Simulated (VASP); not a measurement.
# Band structure of AgCl under strain

AgCl, cubic, space group Fm3̄m (No. 225); a = 5.470 Å. An LDA calculation by VASP (8 × 8 × 8 k-points). Changes of the cell edges count from the unstrained cell. Each panel has its zero at its own valence-band top.

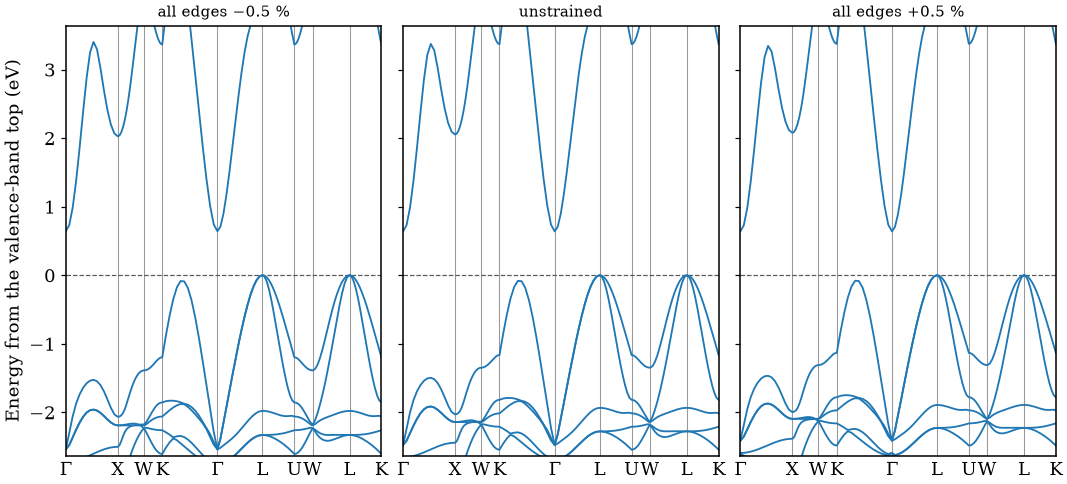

| cell | gap on the path (eV) | smallest vertical gap (eV) | valence top | conduction bottom |
| --- | --- | --- | --- | --- |
| all edges −0.5 % | 0.64 | 2.96 | L | Γ |
| unstrained | 0.64 | 2.91 | L | Γ |
| all edges +0.5 % | 0.64 | 2.85 | L | Γ |

The gap on this path changes by less than 0.01 eV. Gaps from LDA tend to fall short of measured ones, often by a third or more. Spin–orbit coupling isn't included.

What the underlying runs cost (VASP, SCF and bands, LDA, AgCl, 2 atoms, k-mesh 8×8×8, cutoff 400 eV): 3 runs, 34 to 40 s each, on 4 MPI ranks of AMD EPYC 7R43 (Zen 3), shared host.
